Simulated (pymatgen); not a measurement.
# X-ray and neutron powder patterns of MnPSe₃

MnPSe₃, trigonal, space group R3̄ (No. 148), a = 6.400 Å and c = 20.716 Å (computed by DFT). Both patterns were computed from this one structure by kinematic theory, for Co Kα₁ radiation (1.7890 Å) and neutrons of 2.52 Å (nuclear scattering alone). The axis Q = 4π sin θ/λ doesn’t depend on the wavelength, so lines of the same planes stand at the same place.

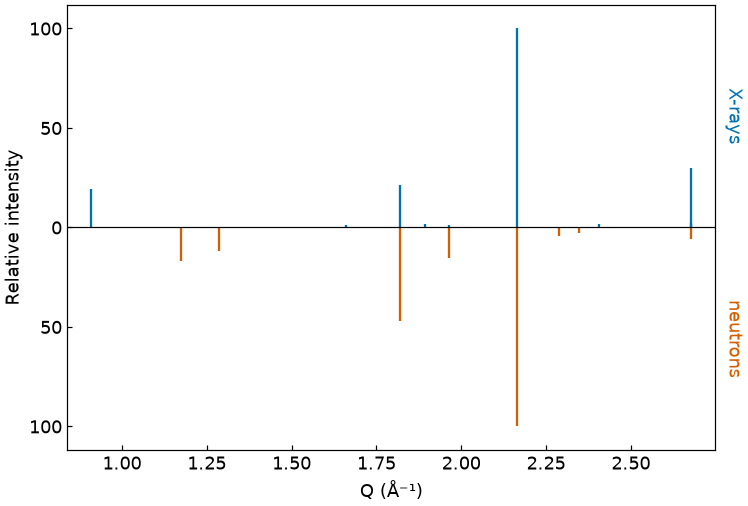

(113), at d = 2.903 Å, is the strongest line with both in the range shown. (006) goes from 21 % with X-rays to 47 % with neutrons. X-rays scatter from electrons, so Se with 34 of them outweighs P with 15, and the atoms' scattering falls off towards high Q. Neutrons scatter from nuclei, without such a fall-off, and with scattering lengths that have nothing to do with the number of electrons: 8.0 fm for Se, −3.7 fm for Mn and 5.1 fm for P. The negative sign of Mn means a phase opposite to that of the other nuclei. Both patterns are scaled to their strongest line in the range shown; lines under about 2 % are missing.

Measured cost of the runs behind these results (pymatgen, MnPSe3), all on 1 thread of Arm Neoverse V2, shared host:

| run | wall time |
| --- | --- |
| X-ray powder pattern | 1.3 s |
| neutron powder pattern | 1.3 s |
